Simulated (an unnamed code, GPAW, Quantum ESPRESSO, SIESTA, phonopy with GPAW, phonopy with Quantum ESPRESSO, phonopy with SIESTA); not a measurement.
**Hf (Hafnium): modes at Γ in several programs**

Is this structure of Hf (Hafnium) stable at the zone centre, and do the programs agree?

Method: DFT LDA, scalar-relativistic, plane waves, PAW (first level), in the unnamed code.

## Step 1: The structure

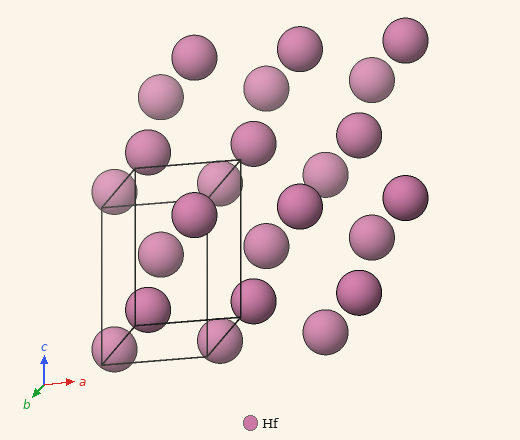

The starting structure, seen from a free direction (hafnium pink). 3×2×2 cells are drawn.

## Step 2: A probe with smearing

A cheap run with smearing and empty bands tells whether the crystal has a gap, which sets the smearing width and the k meshes later on.

input.yaml

```yaml
crystal:
  lattice:
    - [3.1967, 0.0, 0.0]
    - [-1.59835, 2.76842341, 0.0]
    - [0.0, 0.0, 5.0578]
  atoms:
    - { symbol: Hf, position: [0.33333333, 0.66666667, 0.25] }
    - { symbol: Hf, position: [0.66666667, 0.33333333, 0.75] }
kpoints:
  mp_grid: { grid: [6, 6, 4] }
hamiltonian:
  xc: lda
scf:
  occupations: { method: gaussian, width: 0.1 }
output:
  forces: true
  stress: true
  eigenvalues: true
```

Command:

```
$ dft run input.yaml --threads 2 --pin off --max-ram 5120MiB --backend cpu --events-out ev --progress --plain --runs-dir out
```

Numbers of over 12 decimals in the logs are rounded to 6 here.

The log of the run:

```text
Engine: dft, x86_64-unknown-linux-gnu
Pseudopotentials: kind: paw
Pseudopotential: Hf, paw, valence charge 26, recommended cutoff 420 eV (normal), Hf.paw
Functional definition: SPW92
  exchange = slater_x
  correlation = pw_c
Crystal: 2 atoms, lattice volume = 44.761 Å³
Basis set: ecut = 420 eV, 881 PW (Γ)
Bands: 32, of which v1, the nominal top of the filled ones, is band 26 counted from 1 (25 counted from 0)
Symmetry: 24 space group operations
Space group: P63/mmc (ITA 194), of the structure as read, at distance tolerance 3.6e-5 Å
k-points: 21 of 144
Non-local potential: Hf, projectors of the file, l = 0: 3, l = 1: 2, l = 2: 2, l = 3: 3
PAW form: soft (Blöchl's): semilocal exchange-correlation on the pseudo side does not see the compensation charge
PAW frozen core: Hf, regenerated for the run's functional, and the local potential with it (the file was generated under x = pbe(κ = 0.804, μ = 0.219515), c = pbe(β = 0.066725))
[...]
E_core_change = 4.914485  (= ΣΔE_core)
  E_smearing   = -0.017425  (= −TS)
  E_closure    = -0.000000  (closes the sum)
  Σ components = -30953.615340   (vs F -30953.615340, Δ=0.00e0)
--- Forces (eV/Å), atoms counted from 1 ---
  atom   1  Hf     0.00000000    -0.00000000     0.00000000
  atom   2  Hf     0.00000000     0.00000000     0.00000000
  max |Σ_I F_I| component: 5.55e-17 eV/Å
--- Stress (GPa, compression-positive) ---
       -7.774587      -0.000000       0.000000
        0.000000      -7.774587       0.000000
        0.000000       0.000000      -7.282175
  P = ⅓ Tr σ = -7.6104 GPa (-76.104 kbar)
--- Band table (eV; the first three rows and the last of 21) ---
  k-point 0: bands = [... 22 lower, 12.2106, 15.8382, 20.3197, 20.6622, 20.6622, 20.9419, 21.4722, 21.4722, ... 2 higher]
  k-point 1: bands = [... 22 lower, 12.7727, 15.4951, 19.7028, 20.4589, 20.4589, 20.4927, 21.0770, 21.0770, ... 2 higher]
  k-point 2: bands = [... 22 lower, 14.1880, 14.1880, 19.6938, 19.6938, 20.5460, 20.5460, 20.5460, 20.5460, ... 2 higher]
  k-point 20: bands = [... 22 lower, 17.7669, 17.7669, 18.1252, 18.1252, 19.3983, 19.3983, 22.0040, 22.0040, ... 2 higher]
[key lines of the parts left out:]
SCF converged after 7 iterations
Free energy (F): -30953.615340 eV
Fermi energy:    19.613960 eV
```

Elapsed: 1.1 s, on 2 threads of Intel Xeon Platinum 8259CL at 2.50GHz (Skylake/Cascade Lake), shared host; peak memory 0.36 GiB; 1.9 s of CPU time.

Worked out from the results:

* pressure: -7.610 GPa
* volume per atom: 22.38 Å³
* gap on the k-mesh: 0 eV

No gap opens on this mesh, so smearing is kept; the start stands at -7.6 GPa.

## Step 3: Relaxation

Harmonic phonons need atoms free of forces, and the cell at zero pressure is wanted, so the reference level first brings cell and atoms to rest.

input.yaml, the sections that differ from step 2:

```yaml
kpoints:
  mp_grid: { grid: [15, 15, 8] }
output:
  forces: true
  stress: true
  eigenvalues: true
  write_density: true
  write_potential: true
  elf: true
  volumetric_format: npy
relax:
  adjacent_minimum: "off"
  f_tol: 0.005
  max_steps: 80
  cell: { stress_tol: 0.05 }
# crystal, hamiltonian, scf: as in step 2
```

The log of the run:

```text
[...]
Crystal: 2 atoms, lattice volume = 44.761 Å³
Basis set: ecut = 420 eV, 881 PW (Γ)
Bands: 32, of which v1, the nominal top of the filled ones, is band 26 counted from 1 (25 counted from 0)
Symmetry: 24 space group operations
[...]
k-points: 135 of 1800
[...]
SCF iter   1: F=—  HF=-30953.641629 eV  |F-HF|=—  |Δ(HF+E_count)|=         —  Δρ=4.31e-3  dr2=3.41e-3  ethr=1.77e-3  ⟨swp⟩=4.5  Hψ=14230  notcnv=0
[...]
SCF iter   7: F=-30953.641564 eV  HF=-30953.641564 eV  |F-HF|=2.79e-9  |Δ(HF+E_count)|=   1.25e-7  Δρ=4.70e-6  dr2=1.07e-8  ethr=9.33e-11  ⟨swp⟩=9.6  Hψ=30577  notcnv=0
SCF 1 converged in 7 iterations: F = -30953.641564 eV  dr2 = 1.07e-8
[...]
relax step   1: F+E_penalty+E_count = -30953.64156372 eV  Δ(F+E_penalty+E_count) = +0.000e0 eV  max|allowed force component| = 1.480e-16 eV/Å  Δτ_max = 0.0000 Å  P = -7.653 GPa  Ω = 44.761 Å³  (7 SCF iters, dr2 threshold 1.00e-7 eV, accepted)
[...]
relax step   2: F+E_penalty+E_count = -30953.61943320 eV  Δ(F+E_penalty+E_count) = +2.213e-2 eV  max|allowed force component| = 1.018e-16 eV/Å  Δτ_max = 0.0000 Å  P = +10.916 GPa  Ω = 38.507 Å³  energy of the carried Pulay correction = +1.309e-3 eV  (7 SCF iters, dr2 threshold 2.00e-7 eV, rejected (line search))
[...]
relax step   4: F+E_penalty+E_count = -30953.72034813 eV  Δ(F+E_penalty+E_count) = -8.307e-4 eV  max|allowed force component| = 2.591e-16 eV/Å  Δτ_max = 0.0000 Å  P = +0.082 GPa  Ω = 41.631 Å³  energy of the carried Pulay correction = +6.314e-4 eV  (4 SCF iters, dr2 threshold 2.00e-7 eV, accepted)
[...]
relax step   6: F+E_penalty+E_count = -30953.71975539 eV  Δ(F+E_penalty+E_count) = +5.960e-4 eV  max|allowed force component| = 1.203e-16 eV/Å  Δτ_max = 0.0000 Å  P = +0.010 GPa  Ω = 41.655 Å³  stress off target by 1.23e-2 GPa  SCF on the basis re-selected at this cell (its energy is not comparable with the rows above)  (6 SCF iters)
basis re-selected at this cell: Δ(F+E_penalty+E_count) = +5.960e-4 eV, ΔP = -0.004 GPa vs the last step (what re-selecting the basis moved, of the pressure what is left beyond the Pulay correction that the steps carried, after the strain that the cell walked since its last selection, with what the two solves' SCF thresholds leave and, on support functions, any second-order correction that the steps lacked; it is no m [...]
SCF converged after 6 iterations
Free energy (F): -30953.719755 eV
[...]
Internal energy: -30953.712093 eV  (E = F + TS)
E sigma→0 (E₀):  -30953.715924 eV
Entropy (-TS):   -0.007663 eV (-3.831 meV/atom)
Fermi energy:    21.182318 eV
[...]
--- Stress (GPa, compression-positive) ---
        0.012323       0.000000       0.000000
        0.000000       0.012323       0.000000
        0.000000       0.000000       0.005596
  P = ⅓ Tr σ = 0.0101 GPa (0.101 kbar)
--- Band table (eV; the first three rows and the last of 135) ---
  k-point 0: bands = [... 22 lower, 13.5881, 17.2253, 22.2093, 22.2882, 22.2882, 22.5919, 23.1805, 23.1805, ... 2 higher]
  k-point 1: bands = [... 22 lower, 13.7454, 17.1738, 21.9489, 22.1974, 22.1974, 22.4596, 23.0502, 23.0502, ... 2 higher]
  k-point 2: bands = [... 22 lower, 14.1982, 16.9542, 21.4514, 22.0676, 22.0676, 22.1084, 22.7454, 22.7454, ... 2 higher]
  k-point 134: bands = [... 22 lower, 19.2407, 19.2407, 19.6352, 19.6352, 21.0916, 21.0916, 23.7487, 23.7487, ... 2 higher]
--- Relaxed structure (5 steps of the walk, 4 accepted, 1 SCFs on fresh bases) ---
  F+E_penalty+E_count = -30953.71975539 eV   max|allowed force component| = 1.203e-16 eV/Å   (the final SCF, on the basis selected at the relaxed cell)
  cell:  # Å, volume = 41.6552 Å³
    - [3.120752, 0.0, 0.0]
    - [-1.560376, 2.702651, 0.0]
    - [0.0, 0.0, 4.938779]
  atoms:
    - { symbol: Hf, position: [0.333333, 0.666667, 0.250000] }
    - { symbol: Hf, position: [0.666667, 0.333333, 0.750000] }
```

Run time: 29 s. Hardware: 2 threads; peak memory 0.52 GiB.

The steps of the relaxation:

```csv
step,energy less that of the first step (eV),largest force component (eV/Å),pressure (GPa),volume (Å³)
1,0.0000,0.0000,-7.65,44.76
2,0.0221,0.0000,10.92,38.51
3,-0.0780,0.0000,-0.83,41.95
4,-0.0788,0.0000,0.08,41.63
5,-0.0788,0.0000,0.01,41.66
6*,-0.0782,0.0000,0.01,41.66
```

Relaxation steps marked * repeat the geometry before them on a plane-wave basis chosen anew for their cell, so energy and pressure can jump there. Relaxation step 2 was tried and not accepted.

The run keeps the 24 symmetry operations that it works with, so distortions that break them were not tested.

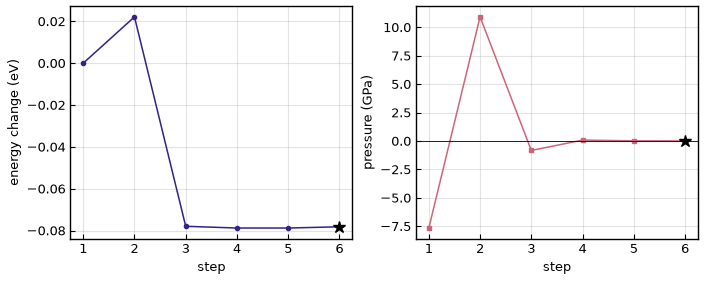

Energy and pressure along the relaxation. Stars mark steps on a basis chosen anew.

```csv
"conventional cell, symmetrised",before,after,change
a (Å),3.197,3.121,-2.4 %
b (Å),3.197,3.121,-2.4 %
c (Å),5.058,4.939,-2.4 %
volume (Å³/atom),22.38,20.83,-6.9 %
```

Final coordinates:

```
Hf
1.0
     3.12075    0.00000    0.00000
    -1.56038    2.70265    0.00000
     0.00000    0.00000    4.93878
Hf
2
Direct
  0.33333 0.66667 0.25000
  0.66667 0.33333 0.75000
```

Worked out from the results:

| Property | Result |
| --- | --- |
| pressure | 0.01008 GPa |
| volume per atom | 20.83 Å³ |

## Step 4: Tight relaxation

Linear response wants forces and stress near zero, so the relaxation is tightened. Mesh or smearing change with it, which can move the cell a little.

input.yaml

```yaml
crystal:
  lattice:
    - [3.1207524603, 0.0, 0.0]
    - [-1.5603762302, 2.7026509095, 0.0]
    - [0.0, 0.0, 4.9387787917]
  atoms:
    - { symbol: Hf, position: [0.3333333333, 0.6666666667, 0.25] }
    - { symbol: Hf, position: [0.6666666667, 0.3333333333, 0.75] }
kpoints:
  mp_grid: { grid: [15, 15, 8] }
hamiltonian:
  xc: lda
scf:
  occupations: { method: methfessel_paxton, width: 0.15 }
output:
  forces: true
  stress: true
  eigenvalues: true
relax:
  adjacent_minimum: "off"
  f_tol: 0.001
  max_steps: 60
  cell: { stress_tol: 0.01 }
```

The log of the run:

```text
[...]
Crystal: 2 atoms, lattice volume = 41.655 Å³
Basis set: ecut = 420 eV, 809 PW (Γ)
Bands: 32, of which v1, the nominal top of the filled ones, is band 26 counted from 1 (25 counted from 0)
Symmetry: 24 space group operations
[...]
k-points: 135 of 1800
[...]
SCF iter   1: F=—  HF=-30953.715649 eV  |F-HF|=—  |Δ(HF+E_count)|=         —  Δρ=4.40e-3  dr2=2.35e-3  ethr=1.77e-3  ⟨swp⟩=4.2  Hψ=14115  notcnv=0
[...]
SCF iter   6: F=-30953.715560 eV  HF=-30953.715560 eV  |F-HF|=1.34e-8  |Δ(HF+E_count)|=   8.60e-8  S|Δr|=    0.00e0  Δρ=9.38e-6  dr2=2.49e-8  ethr=1.92e-10  ⟨swp⟩=7.6  Hψ=20992  notcnv=0
SCF 1 converged in 6 iterations: F = -30953.715560 eV  dr2 = 2.49e-8
[...]
relax step   1: F+E_penalty+E_count = -30953.71555990 eV  Δ(F+E_penalty+E_count) = +0.000e0 eV  max|allowed force component| = 1.480e-16 eV/Å  Δτ_max = 0.0000 Å  P = +0.021 GPa  Ω = 41.655 Å³  (6 SCF iters, dr2 threshold 1.00e-7 eV, accepted)
[...]
relax step   2: F+E_penalty+E_count = -30953.71555806 eV  Δ(F+E_penalty+E_count) = +1.847e-6 eV  max|allowed force component| = 3.701e-17 eV/Å  Δτ_max = 0.0000 Å  P = -0.033 GPa  Ω = 41.675 Å³  energy of the carried Pulay correction = -4.492e-6 eV  (4 SCF iters, dr2 threshold 5.04e-9 eV, accepted)
[...]
relax step   4: F+E_penalty+E_count = -30953.71556279 eV  Δ(F+E_penalty+E_count) = -4.804e-7 eV  max|allowed force component| = 1.665e-16 eV/Å  Δτ_max = 0.0000 Å  P = +0.003 GPa  Ω = 41.663 Å³  stress off target by 4.87e-3 GPa  SCF on the basis re-selected at this cell (its energy is not comparable with the rows above)  (6 SCF iters)
basis re-selected at this cell: Δ(F+E_penalty+E_count) = -4.804e-7 eV, ΔP = +0.000 GPa vs the last step (what re-selecting the basis moved, of the pressure what is left beyond the Pulay correction that the steps carried, after the strain that the cell walked since its last selection, with what the two solves' SCF thresholds leave and, on support functions, any second-order correction that the steps lacked; it is no m [...]
SCF converged after 6 iterations
Stability not checked: this state was not tested for a lower state beside it, because cold or Methfessel-Paxton smearing, or corrected tetrahedra, fill the levels in a way that the test cannot read (fill_not_monotonic; see scf.lower_state_search)
Free energy (F): -30953.715563 eV
[...]
Internal energy: -30953.717328 eV  (E = F + TS)
E sigma→0 (E₀):  -30953.716004 eV
Entropy (-TS):   0.001766 eV (0.883 meV/atom)
Fermi energy:    21.185962 eV
[...]
--- Stress (GPa, compression-positive) ---
        0.002065       0.000000       0.000000
        0.000000       0.002065       0.000000
        0.000000       0.000000       0.004872
  P = ⅓ Tr σ = 0.0030 GPa (0.030 kbar)
--- Band table (eV; the first three rows and the last of 135) ---
  k-point 0: bands = [... 22 lower, 13.5846, 17.2233, 22.2094, 22.2827, 22.2827, 22.5932, 23.1765, 23.1765, ... 2 higher]
  k-point 1: bands = [... 22 lower, 13.7421, 17.1719, 21.9484, 22.1912, 22.1912, 22.4608, 23.0457, 23.0457, ... 2 higher]
  k-point 2: bands = [... 22 lower, 14.1952, 16.9527, 21.4499, 22.0607, 22.0607, 22.1089, 22.7399, 22.7399, ... 2 higher]
  k-point 134: bands = [... 22 lower, 19.2359, 19.2359, 19.6304, 19.6304, 21.0876, 21.0876, 23.7455, 23.7455, ... 2 higher]
--- Relaxed structure (3 steps of the walk, 3 accepted, 1 SCFs on fresh bases) ---
[...]
cell:  # Å, volume = 41.6625 Å³
    - [3.121568, 2.8875097795282704e-11, 0.0]
    - [-1.560784, 2.703357, 0.0]
    - [0.0, 0.0, 4.937072]
  atoms:
    - { symbol: Hf, position: [0.333333, 0.666667, 0.25] }
    - { symbol: Hf, position: [0.666667, 0.333333, 0.750000] }
```

Elapsed: 16 s, on 2 threads; peak memory 0.5 GiB; 31 s of CPU time.

Little changed from the start: no atom moved by 0.005 Å and no cell edge by 0.1 %.

Numbers from this step:

```yaml
pressure: 0.003001 GPa
```

The pressure is down to 0.003 GPa, small enough for phonons.

## Step 5: Linear response in the unnamed code

Linear response needs no supercell and no finite shift, so it serves as the reference.

input.yaml

```yaml
crystal:
  lattice:
    - [3.121567847, 0.0, 0.0]
    - [-1.5607839235, 2.7033570552, 0.0]
    - [0.0, 0.0, 4.9370719104]
  atoms:
    - { symbol: Hf, position: [0.3333333333, 0.6666666667, 0.25] }
    - { symbol: Hf, position: [0.6666666667, 0.3333333333, 0.75] }
kpoints:
  mp_grid: { grid: [15, 15, 8] }
hamiltonian:
  xc: lda
scf:
  occupations: { method: fermi_dirac, width: 0.1 }
output:
  eigenvalues: true
phonons:
  method: dfpt
```

The log of the run:

```text
zone centre: on kpoints.mp_grid the ground state, and the responses unless they are solved on pairs of k-points, stand on 320 of the mesh's 1800 k-points, reduced under 4 symmetry operations, with k and −k counted as one. Each operation leaves every solved displacement unchanged or reverses it
[...]
Crystal: 2 atoms, lattice volume = 41.663 Å³
Basis set: ecut = 420 eV, 809 PW (Γ), exchange–correlation on 48×48×72 points (8 copies of the dense FFT grid, shifted against one another)
Bands: 32, of which v1, the nominal top of the filled ones, is band 26 counted from 1 (25 counted from 0)
Symmetry: 24 space group operations
k-points: 320 of 1800 (irreducible under 4 space group operations, time reversal used)
[...]
SCF iter   1: F=—  HF=-30953.742774 eV  |F-HF|=—  |Δ(HF+E_count)|=         —  Δρ=4.32e-3  dr2=2.30e-3  ethr=1.77e-3  ⟨swp⟩=4.5  Hψ=33823  notcnv=0
[...]
SCF iter   9: F=-30953.742735 eV  HF=-30953.742735 eV  |F-HF|=3.64e-12  |Δ(HF+E_count)|=  1.71e-10  Δρ=1.11e-7  dr2=5.71e-12  ethr=1.00e-12  ⟨swp⟩=5.0  Hψ=56400  notcnv=0
SCF 1 converged in 9 iterations: F = -30953.742735 eV  dr2 = 5.71e-12
[...]
DFPT response loops at Γ: preconditioner auto → Kerker (q_TF=auto, 2.831 Å⁻¹) (partly filled bands, converged f_vac=0.000); β = 1.00, the filter's whole step (`scf.mixing.beta` (0.50) is not read by the response loops under this deck's `scf.mixing.preconditioner`; to damp them name `kerker` or `kerker_dos`, under which they read `scf.mixing.beta`, and type it under 1.00, their step now; both keys bind the ground state too); Broyden in place of MSR1
SCF converged after 9 iterations
Free energy (F): -30953.742735 eV
[...]
Internal energy: -30953.686874 eV  (E = F + TS)
E sigma→0 (E₀):  -30953.714805 eV
Entropy (-TS):   -0.055861 eV (-27.931 meV/atom)
Fermi energy:    21.148032 eV
[...]
--- Band table (eV; the first three rows and the last of 320) ---
  k-point 0: bands = [... 22 lower, 13.5844, 17.2213, 22.2122, 22.2814, 22.2814, 22.5970, 23.1749, 23.1749, ... 2 higher]
  k-point 1: bands = [... 22 lower, 13.7419, 17.1700, 21.9514, 22.1903, 22.1903, 22.4644, 23.0443, 23.0443, ... 2 higher]
  k-point 2: bands = [... 22 lower, 14.1949, 16.9508, 21.4532, 22.0602, 22.0602, 22.1123, 22.7390, 22.7390, ... 2 higher]
  k-point 319: bands = [... 22 lower, 18.1532, 18.1532, 20.3563, 20.3563, 21.1529, 21.1529, 23.4280, 23.4280, ... 2 higher]
--- Phonons (Γ-DFPT): 2 representative perturbations + reference, on 320 of 1800 k-points (Σ response iterations 6) ---
  k mesh reduced under 4 symmetry operations, with k and −k counted as one. Each operation leaves every solved displacement unchanged or reverses it
  ASR residual: 4.561e-4 → 0.000e0 eV/Å²; symmetrization residual: 4.476e-12 eV/Å²
  ASR residual per site (eV/Å²): 4.56e-4 4.56e-4
  Γ frequencies (cm⁻¹): 0.00 0.00 0.00 69.58 69.58 117.88
  non-analytic LO–TO correction: not included (Born effective charges unavailable; polar crystals: no LO–TO splitting at Γ)
```

Wall time 58 s (2 threads); peak memory 1.5 GiB.

Worked out from the results:

- sum-rule residual before enforcement: 4.56e-4 eV/Å²
- highest optical zone-centre mode (no LO-TO term): 117.9 cm⁻¹
- lowest optical zone-centre mode: 69.58 cm⁻¹

No LO-TO term; unit eigenvectors of the mass-weighted matrix. Modes at Γ:

```csv
mode,frequency (cm⁻¹)
1,0.0
2,0.0
3,0.0
4,69.6
5,69.6
6,117.9
```

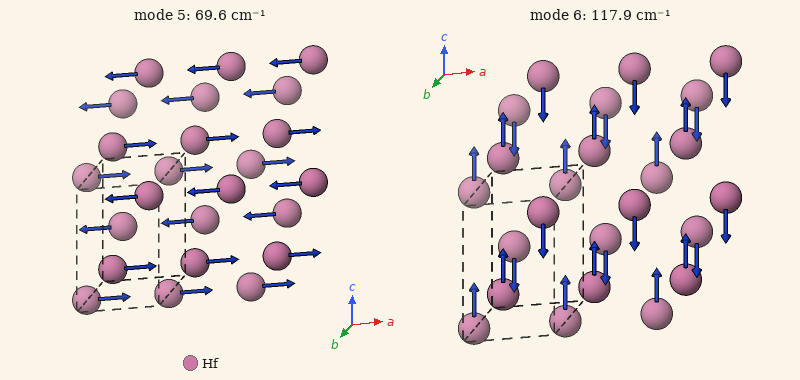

Displacement patterns of modes 5 and 6 at Γ; arrows are exaggerated. 3×2×2 cells are drawn.

The lowest optical mode at Γ lies at 70 cm⁻¹.

## Step 6: Displaced cells, Quantum ESPRESSO LDA

At the zone centre all cells move alike, so single atoms of the unit cell are moved, by 0.01 Å along the few directions that symmetry leaves unlike. Plane waves with JTH PAW potentials: the basis doesn't move with the atoms and converges with the cutoff.

This step: DFT LDA, scalar-relativistic, plane waves, JTH PAW pseudopotentials (Quantum ESPRESSO 7.5).

forces.py

```python
import os
import numpy as np
from ase.io import read, write
from ase.calculators.espresso import Espresso, EspressoProfile
from glob import glob

def calculator(label):
    return Espresso(profile=EspressoProfile(command='mpirun -n 2 pw.x -nk 2', pseudo_dir=os.path.abspath('pseudo')), directory=label,
                    pseudopotentials={'Hf': 'Hf.upf'}, kpts=(15, 15, 8),
                    input_data=dict(ecutwfc=40.0, ecutrho=200.0, occupations='smearing', smearing='fd', degauss=0.00735, conv_thr=1e-10,
                                    mixing_beta=0.7, electron_maxstep=200, tprnfor=True, tstress=False))

forces = []
for name in sorted(glob('POSCAR-*')):
    atoms = read(name, format='vasp')
    atoms.calc = calculator(name.replace('POSCAR', 'disp'))
    forces.append(atoms.get_forces())
    print(name, 'energy', round(atoms.get_potential_energy(), 6), 'eV  largest force', round(float(abs(forces[-1]).max()), 5), 'eV/A', flush=True)
np.save('forces.npy', np.array(forces))
```

POSCAR

```
Hf
 1.0000000000000000
     3.1215678470304131    0.0000000000288751    0.0000000000000000
    -1.5607839235402132    2.7033570551505965    0.0000000000000000
     0.0000000000000000    0.0000000000000000    4.9370719104091298
 Hf 
   2
Direct
  0.3333333333333335  0.6666666666666667  0.2500000000000000
  0.6666666666666669  0.3333333333333334  0.7500000000000002
```

displace.py

```python
import phonopy
from phonopy.interface.calculator import read_crystal_structure, write_supercells_with_displacements

cell, info = read_crystal_structure('POSCAR', interface_mode='vasp')
ph = phonopy.Phonopy(cell, supercell_matrix=[1, 1, 1], primitive_matrix='P')
ph.generate_displacements(distance=0.01)
write_supercells_with_displacements('vasp', ph.supercell, ph.supercells_with_displacements)
ph.save('phonopy_disp.yaml')
print(len(ph.supercells_with_displacements), 'displaced supercells of', len(ph.supercell), 'atoms')
```

Command:

```
$ python displace.py
$ python forces.py
```

The log of the run:

```text
POSCAR-001 energy -18455.478269 eV  largest force 0.03779 eV/A
```

The largest force component is 0.038 eV/Å.

(Part 1 of 3 ends here.)

[Host names and launcher messages were left out of these logs when they were recorded.]

[Logs are printed without paths, hosts, clocks, repeated set-up lines and the standing remarks that a program may print on its own settings, such as how far it seeks lower states.]

[Hosts, paths, dates, database ids (printed as entryN), source tags and the programs' standing remarks are cut or masked in the printed files.]
